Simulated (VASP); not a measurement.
# Band-structure run, with input and output: MoS2 (part 1 of 2)

- system: MoS2 (6 atoms in the cell)
- method: Kohn-Sham DFT of a periodic cell, r2SCAN, spin-orbit coupling, VASP PAW PBE potentials, recommended, no spin polarisation (VASP 6.6.1)

The structure derives from an entry of the Crystallography Open Database.

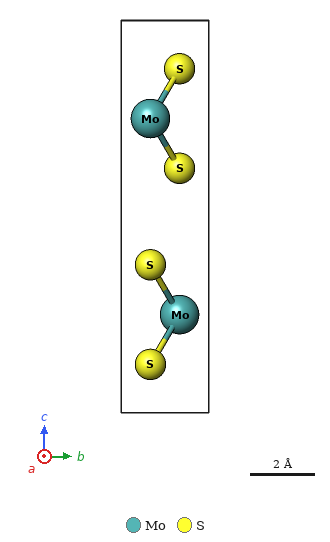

**Figure 1.** The structure (ball-and-stick view of the cell of the calculation, along the a axis).

### INCAR
```
PREC = Accurate
ENCUT = 520
EDIFF = 1E-7
ISMEAR = 0
SIGMA = 0.02
LREAL = False
LASPH = True
NELM = 60
ALGO = Normal
ISIF = 2
LWAVE = False
LCHARG = False
LNONCOLLINEAR = True
MAGMOM = 0 0 0 0 0 0 0 0 0 0 0 0 0 0 0 0 0 0
LORBIT = 11
LSORBIT = True
GGA_COMPAT = False
LMAXMIX = 4
METAGGA = R2SCAN
LMIXTAU = True
NBANDS = 68
KPAR = 4
```

### KPOINTS
```
Automatic mesh
0
Gamma
  8 8 2
```

### KPOINTS_OPT
```
path GMKGALHA,LM,KH
10
line-mode
reciprocal
 0.0000000000  0.0000000000  0.0000000000  G
 0.5000000000  0.0000000000  0.0000000000  M

 0.5000000000  0.0000000000  0.0000000000  M
 0.3333333333  0.3333333333  0.0000000000  K

 0.3333333333  0.3333333333  0.0000000000  K
 0.0000000000  0.0000000000  0.0000000000  G

 0.0000000000  0.0000000000  0.0000000000  G
 0.0000000000  0.0000000000  0.5000000000  A

 0.0000000000  0.0000000000  0.5000000000  A
 0.5000000000  0.0000000000  0.5000000000  L

 0.5000000000  0.0000000000  0.5000000000  L
 0.3333333333  0.3333333333  0.5000000000  H

 0.3333333333  0.3333333333  0.5000000000  H
 0.0000000000  0.0000000000  0.5000000000  A

 0.5000000000  0.0000000000  0.5000000000  L
 0.5000000000  0.0000000000  0.0000000000  M

 0.3333333333  0.3333333333  0.0000000000  K
 0.3333333333  0.3333333333  0.5000000000  H
```

### POSCAR
```
MoS2
1.0
    3.1690000000      0.0000000000      0.0000000000
   -1.5845000000      2.7444345046      0.0000000000
    0.0000000000      0.0000000000     12.3240000000
Mo S
2 4
Direct
    0.6666666667      0.3333333333      0.7500000000
    0.3333333333      0.6666666667      0.2500000000
    0.6666666667      0.3333333333      0.3770000000
    0.3333333333      0.6666666667      0.8770000000
    0.6666666667      0.3333333333      0.1230000000
    0.3333333333      0.6666666667      0.6230000000
```

Machine: 4 threads of Intel Xeon (Granite Rapids), 360 GiB of memory available, shared host.

Launched with:
```bash
cat potpaw_PBE.64/Mo_sv/POTCAR potpaw_PBE.64/S/POTCAR > POTCAR
mpirun -np 4 vasp_ncl > vasp.out
```

### OSZICAR
```
N       E                     dE             d eps       ncg     rms          rms(c)
DAV:   1     0.426878555795E+03    0.42688E+03   -0.29554E+04  2968   0.149E+03
DAV:   2    -0.804999116483E+02   -0.50738E+03   -0.48937E+03  3248   0.394E+02
DAV:   3    -0.108851697782E+03   -0.28352E+02   -0.27729E+02  3280   0.856E+01
DAV:   4    -0.109541215828E+03   -0.68952E+00   -0.68460E+00  3296   0.130E+01
DAV:   5    -0.109555026090E+03   -0.13810E-01   -0.13786E-01  3184   0.185E+00    0.384E+01
DAV:   6    -0.851077169472E+02    0.24447E+02   -0.14985E+01  2824   0.296E+01    0.132E+01
DAV:   7    -0.911327322564E+02   -0.60250E+01   -0.39578E+00  2836   0.131E+01    0.694E+00
DAV:   8    -0.909253740177E+02    0.20736E+00   -0.11808E+00  2852   0.782E+00    0.411E+00
DAV:   9    -0.904318694741E+02    0.49350E+00   -0.30387E-01  3044   0.346E+00    0.156E+00
DAV:  10    -0.898247604088E+02    0.60711E+00   -0.25904E-01  2728   0.362E+00    0.618E-01
[... 57 further cycles ...]
DAV:   1     0.193637788613E+05   -0.22126E+05     1576
DAV:   2     0.144896453602E+05   -0.48741E+04     1612
DAV:   3     0.142446963896E+05   -0.24495E+03     1680
DAV:   4     0.142396323373E+05   -0.50641E+01     1632
DAV:   5     0.142395439315E+05   -0.88406E-01     1540
DAV:   6     0.142395414179E+05   -0.25136E-02     1600
DAV:   7     0.142395413356E+05   -0.82291E-04     1540
DAV:   8     0.142395413324E+05   -0.31787E-05     1528
DAV:   9     0.142395413323E+05   -0.12479E-06     1076
DAV:  10     0.142395413323E+05   -0.83128E-08      968
```

### Parts of OUTCAR
```
PREC = Accurate
   ENCUT = 520
   EDIFF = 1E-7
   ISMEAR = 0
   LREAL = False
   LASPH = True
   NELM = 60
   ISIF = 2
   LNONCOLLINEAR = True
   LORBIT = 11
   LSORBIT = True
   METAGGA = R2SCAN

 ion  position               nearest neighbor table
   1  0.667  0.333  0.750-   4 2.41   6 2.41   4 2.41   6 2.41   4 2.41   6 2.41
   2  0.333  0.667  0.250-   3 2.41   5 2.41   3 2.41   5 2.41   3 2.41   5 2.41
   3  0.667  0.333  0.377-   2 2.41   2 2.41   2 2.41
   4  0.333  0.667  0.877-   1 2.41   1 2.41   1 2.41
   5  0.667  0.333  0.123-   2 2.41   2 2.41   2 2.41
   6  0.333  0.667  0.623-   1 2.41   1 2.41   1 2.41

  LATTYP: Found a hexagonal cell.
 ALAT       =     3.1690000000
 C/A-ratio  =     3.8889239508

  Lattice vectors:

 A1 = (   3.1690000000,   0.0000000000,   0.0000000000)
 A2 = (  -1.5845000000,   2.7444345046,   0.0000000000)
 A3 = (   0.0000000000,   0.0000000000,  12.3240000000)

Analysis of symmetry for initial positions (statically):
=====================================================================
 Subroutine PRICEL returns:
 Original cell was already a primitive cell.

 Routine SETGRP: Setting up the symmetry group for a
 hexagonal supercell.

 Subroutine GETGRP returns: Found 24 space group operations
 (whereof 12 operations were pure point group operations)
 out of a pool of 24 trial point group operations.

The static configuration has the point symmetry D_3d.
 The point group associated with its full space group is D_6h.

Analysis of symmetry for dynamics (positions and initial velocities):
=====================================================================
 Subroutine PRICEL returns:
 Original cell was already a primitive cell.

 Routine SETGRP: Setting up the symmetry group for a
 hexagonal supercell.

 Subroutine GETGRP returns: Found 24 space group operations
 (whereof 12 operations were pure point group operations)
 out of a pool of 24 trial point group operations.

The dynamic configuration has the point symmetry D_3d.
 The point group associated with its full space group is D_6h.

Analysis of structural, dynamic, and magnetic symmetry:
=====================================================================
 Subroutine PRICEL returns:
 Original cell was already a primitive cell.

 Routine SETGRP: Setting up the symmetry group for a
 hexagonal supercell.

 Subroutine GETGRP returns: Found 24 space group operations
 (whereof 12 operations were pure point group operations)
 out of a pool of 24 trial point group operations.

The overall configuration has the point symmetry D_3d.
 The point group associated with its full space group is D_6h.

 Subroutine INISYM returns: Found 24 space group operations
 (whereof 12 operations are pure point group operations),
 and found     1 'primitive' translations

----------------------------------------------------------------------------------------

                                     Primitive cell

  volume of cell :     107.1832

  direct lattice vectors                    reciprocal lattice vectors
     3.169000000  0.000000000  0.000000000     0.315556958  0.182186895  0.000000000
    -1.584500000  2.744434505  0.000000000     0.000000000  0.364373789  0.000000000
     0.000000000  0.000000000 12.324000000     0.000000000  0.000000000  0.081142486

  length of vectors
     3.169000000  3.169000000 12.324000000     0.364373789  0.364373789  0.081142486

  position of ions in fractional coordinates (direct lattice)
     0.666666667  0.333333333  0.750000000
     0.333333333  0.666666667  0.250000000
     0.666666667  0.333333333  0.377000000
     0.333333333  0.666666667  0.877000000
     0.666666667  0.333333333  0.123000000
     0.333333333  0.666666667  0.623000000

  ion indices of the primitive-cell ions
   primitive index   ion index
                 1           1
                 2           2
                 3           3
                 4           4
                 5           5
                 6           6

----------------------------------------------------------------------------------------

 KPOINTS: Automatic mesh

Automatic generation of k-mesh.
 Grid dimensions read from file:
 generate k-points for:    8    8    2

 Generating k-lattice:

  Cartesian coordinates                     Fractional coordinates (reciprocal lattice)
     0.039444620  0.022773362  0.000000000     0.125000000 -0.000000000  0.000000000
     0.000000000  0.045546724  0.000000000     0.000000000  0.125000000  0.000000000
     0.000000000  0.000000000  0.040571243     0.000000000  0.000000000  0.500000000

  Length of vectors
     0.045546724  0.045546724  0.040571243

  Shift w.r.t. Gamma in fractional coordinates (k-lattice)
     0.000000000  0.000000000  0.000000000

 Subroutine IBZKPT returns following result:
 ===========================================

 Found     20 irreducible k-points:

 Following reciprocal coordinates:
            Coordinates               Weight
  0.000000  0.000000  0.000000      1.000000
  0.125000  0.000000  0.000000      6.000000
  0.250000  0.000000  0.000000      6.000000
  0.375000 -0.000000  0.000000      6.000000
  0.500000  0.000000  0.000000      3.000000
  0.125000  0.125000  0.000000      6.000000
  0.250000  0.125000  0.000000     12.000000
  0.375000  0.125000  0.000000     12.000000
  0.250000  0.250000  0.000000      6.000000
  0.375000  0.250000  0.000000      6.000000
  0.000000  0.000000  0.500000      1.000000
  0.125000  0.000000  0.500000      6.000000
  0.250000  0.000000  0.500000      6.000000
  0.375000 -0.000000  0.500000      6.000000
  0.500000  0.000000  0.500000      3.000000
  0.125000  0.125000  0.500000      6.000000
  0.250000  0.125000  0.500000     12.000000
  0.375000  0.125000  0.500000     12.000000
  0.250000  0.250000  0.500000      6.000000
  0.375000  0.250000  0.500000      6.000000
   k-points           NKPTS =     20   k-points in BZ     NKDIM =     20   number of bands    NBANDS=     68
   number of dos      NEDOS =    301   number of ions     NIONS =      6
   total plane-waves  NPLWV =  55296
   dimension x,y,z NGX =    24 NGY =   24 NGZ =   96
   dimension x,y,z NGXF=    48 NGYF=   48 NGZF=  192
   ions per type =               2   4
   NGX,Y,Z   is equivalent  to a cutoff of  12.59, 12.59, 12.95 a.u.
   NGXF,Y,Z  is equivalent  to a cutoff of  25.18, 25.18, 25.90 a.u.
 SYSTEM =  unknown system
   PREC   = accura    normal or accurate (medium, high low for compatibility)
   ISTART =      0    job   : 0-new  1-cont  2-samecut
   ICHARG =      2    charge: 1-file 2-atom 10-const
   ISPIN  =      1    spin polarized calculation?
   LNONCOLLINEAR =      T non collinear calculations
   LSORBIT =      T    spin-orbit coupling
   LASPH  =      T    aspherical Exc in radial PAW
   ENCUT  =  520.0 eV  38.22 Ry    6.18 a.u.   5.89  5.89 22.91*2*pi/ulx,y,z
   NELM   =     60;   NELMIN=  2; NELMDL= -5     # of ELM steps
   EDIFF  = 0.1E-06   stopping-criterion for ELM
   LREAL  =      F    real-space projection
   EDIFFG = 0.1E-05   stopping-criterion for IOM
   NSW    =      0    number of steps for IOM
   IBRION =     -1    ionic relax: 0-MD 1-quasi-New 2-CG
   NFREE  =      0    steps in history (QN), initial steepest desc. (CG)
   ISIF   =      2    stress and relaxation
   ISYM   =      2    0-nonsym 1-usesym 2-fastsym
   POTIM  = 0.5000    time-step for ionic-motion
   TEBEG  =    0.0;   TEEND  =   0.0 temperature during run
   PSTRESS=    0.0 pullay stress
   NELECT =      52.0000    total number of electrons
   NUPDOWN=      -1.0000    fix difference up-down
   EMIN   =  10.00;   EMAX   =-10.00  energy-range for DOS
   EFERMI =   0.00;   METHOD = LEGACY
   ISMEAR =     0;   SIGMA  =   0.02  broadening in eV -4-tet -1-fermi 0-gaus
   EFERMI_NEDOS =   21; number of points for ismear=-14 and -15
   IALGO  =     38    algorithm
   IMIX   =      4    mixing-type and parameters
     AMIX     =   0.40;   BMIX     =  1.00
     AMIX_MAG =   1.60;   BMIX_MAG =  1.00
  volume/ion in A,a.u.               =      17.86       120.55
  Fermi-wavevector in a.u.,A,eV,Ry     =   1.286373  2.430893 22.514325  1.654756
  Thomas-Fermi vector in A             =   2.418452
   LORBIT       =     11    0 simple, 1 ext, 2 COOP (PROOUT), +10 PAW based schemes
   METAGGA = R2SCAN    functional components
   LHFCALC =     F    Hartree Fock is set to
   AEXX    =    0.0000 exact exchange contribution
   IVDW    =     0    specifies the selected vdW correction
   LEPSILON=     F    determine dielectric tensor
   LRPA    =     F    only Hartree local field effects (RPA)
 Gauss-broadening in eV      SIGMA  =   0.02
  energy-cutoff  :      520.00
  volume of cell :      107.18
 maximum number of plane-waves:      5828
 NGX is ok and might be reduce to    24
   NGX = 11   NGY = 11   NGZ = 45

 number of electron      51.9999997 magnetization       0.0000000      0.0000000      0.0000000

 number of electron      51.9999997 magnetization      -0.0000000     -0.0000000     -0.0000000

 number of electron      51.9999997 magnetization       0.0000000     -0.0000000      0.0000000

 number of electron      51.9999997 magnetization      -0.0000000     -0.0000000      0.0000000

 Free energy of the ion-electron system (eV)
  ---------------------------------------------------
  ext. energy  EPLUGINS =         0.00000000
  ---------------------------------------------------
  free energy    TOTEN  =       -90.23162578 eV

  energy without entropy =      -90.23162578  energy(sigma->0) =      -90.23162578

 E-fermi :   7.5048     XC(G=0): -11.5022     alpha+bet :-13.4682

 val. band max:        7.3851756182   @ k =   0.0000   0.0000   0.0000
 cond. band min:       8.4753419592   @ k =   0.2500   0.1250   0.0000
 fundamental gap:      1.0901663410
 Fermi energy:         7.5047961916

 k-point     1 :       0.0000    0.0000    0.0000
  band No.  band energies     occupation
      1     -56.1050      1.00000
      2     -56.1050      1.00000
      3     -56.1050      1.00000
      4     -56.1050      1.00000
      5     -31.0123      1.00000
      6     -31.0123      1.00000
      7     -31.0123      1.00000
      8     -31.0123      1.00000
      9     -28.6576      1.00000
     10     -28.6576      1.00000
     11     -28.6575      1.00000
     12     -28.6575      1.00000
     13     -28.4936      1.00000
     14     -28.4936      1.00000
     15     -28.4936      1.00000
     16     -28.4936      1.00000
     17      -8.2719      1.00000
     18      -8.2719      1.00000
     19      -7.9925      1.00000
     20      -7.9925      1.00000
     21      -6.9993      1.00000
     22      -6.9993      1.00000
     23      -6.5418      1.00000
     24      -6.5418      1.00000
     25       0.2345      1.00000
     26       0.2345      1.00000
     27       1.3104      1.00000
     28       1.3104      1.00000
     29       3.7275      1.00000
     30       3.7275      1.00000
     31       3.9098      1.00000
     32       3.9098      1.00000
     33       3.9238      1.00000
     34       3.9238      1.00000
     35       3.9794      1.00000
     36       3.9794      1.00000
     37       3.9888      1.00000
     38       3.9888      1.00000
     39       5.0278      1.00000
     40       5.0278      1.00000
     41       5.0792      1.00000
     42       5.0792      1.00000
     43       5.1126      1.00000
     44       5.1126      1.00000
     45       5.1626      1.00000
     46       5.1626      1.00000
     47       6.0803      1.00000
     48       6.0803      1.00000
     49       6.2197      1.00000
     50       6.2197      1.00000
     51       7.3852      1.00000
     52       7.3852      1.00000
     53       9.5860      0.00000
     54       9.5860      0.00000
     55       9.6162      0.00000
     56       9.6162      0.00000
     57       9.6581      0.00000
     58       9.6581      0.00000
     59       9.6963      0.00000
     60       9.6963      0.00000
     61       9.7822      0.00000
     62       9.7822      0.00000
     63       9.7859      0.00000
     64       9.7859      0.00000

 k-point     2 :       0.1250    0.0000    0.0000
  band No.  band energies     occupation
      1     -56.0986      1.00000
      2     -56.0986      1.00000
      3     -56.0986      1.00000
      4     -56.0986      1.00000
      5     -31.0290      1.00000
      6     -31.0290      1.00000
      7     -31.0290      1.00000
      8     -31.0290      1.00000
      9     -28.6657      1.00000
     10     -28.6657      1.00000
     11     -28.6656      1.00000
     12     -28.6656      1.00000
     13     -28.5331      1.00000
     14     -28.5331      1.00000
     15     -28.5331      1.00000
     16     -28.5331      1.00000
     17      -8.0293      1.00000
     18      -8.0293      1.00000
     19      -7.7541      1.00000
     20      -7.7541      1.00000
     21      -6.8864      1.00000
     22      -6.8864      1.00000
     23      -6.4592      1.00000
     24      -6.4592      1.00000
     25       0.5053      1.00000
     26       0.5053      1.00000
     27       1.5691      1.00000
     28       1.5691      1.00000
     29       3.2864      1.00000
     30       3.2864      1.00000
     31       3.4373      1.00000
     32       3.4373      1.00000
     33       3.4763      1.00000
     34       3.4763      1.00000
     35       4.1786      1.00000
     36       4.1786      1.00000
     37       4.2091      1.00000
     38       4.2091      1.00000
     39       4.3119      1.00000
     40       4.3119      1.00000
     41       4.7109      1.00000
     42       4.7109      1.00000
     43       4.7671      1.00000
     44       4.7671      1.00000
     45       5.2403      1.00000
     46       5.2403      1.00000
     47       6.2034      1.00000
     48       6.2034      1.00000
     49       6.2398      1.00000
     50       6.2398      1.00000
     51       6.9191      1.00000
     52       6.9191      1.00000
     53       9.2955      0.00000
     54       9.2955      0.00000
     55       9.4508      0.00000
     56       9.4508      0.00000
     57       9.4986      0.00000
     58       9.4986      0.00000
     59       9.5928      0.00000
     60       9.5928      0.00000
     61       9.6260      0.00000
     62       9.6260      0.00000
     63       9.7253      0.00000
     64       9.7253      0.00000

 k-point     3 :       0.2500    0.0000    0.0000
  band No.  band energies     occupation
      1     -56.0831      1.00000
      2     -56.0831      1.00000
      3     -56.0831      1.00000
      4     -56.0831      1.00000
      5     -31.0716      1.00000
      6     -31.0716      1.00000
      7     -31.0716      1.00000
      8     -31.0716      1.00000
      9     -28.7104      1.00000
     10     -28.7104      1.00000
     11     -28.7104      1.00000
     12     -28.7104      1.00000
     13     -28.5982      1.00000
     14     -28.5982      1.00000
     15     -28.5982      1.00000
     16     -28.5982      1.00000
     17      -7.3839      1.00000
     18      -7.3839      1.00000
     19      -7.1314      1.00000
     20      -7.1314      1.00000
     21      -6.5867      1.00000
     22      -6.5867      1.00000
     23      -6.2474      1.00000
     24      -6.2474      1.00000
     25       1.0099      1.00000
     26       1.0099      1.00000
     27       1.7964      1.00000
     28       1.7964      1.00000
     29       2.5065      1.00000
     30       2.5065      1.00000
     31       2.5562      1.00000
     32       2.5562      1.00000
     33       2.8799      1.00000
     34       2.8799      1.00000
     35       3.1474      1.00000
     36       3.1474      1.00000
     37       4.0261      1.00000
     38       4.0261      1.00000
     39       4.0992      1.00000
     40       4.0992      1.00000
     41       4.7619      1.00000
     42       4.7619      1.00000
     43       4.8364      1.00000
     44       4.8364      1.00000
     45       4.9614      1.00000
     46       4.9614      1.00000
     47       5.6571      1.00000
     48       5.6571      1.00000
     49       5.8550      1.00000
     50       5.8550      1.00000
     51       5.9773      1.00000
     52       5.9773      1.00000
     53       8.7170      0.00000
     54       8.7170      0.00000
     55       9.0867      0.00000
     56       9.0867      0.00000
     57       9.2974      0.00000
     58       9.2974      0.00000
     59       9.5386      0.00000
     60       9.5386      0.00000
     61       9.6947      0.00000
```
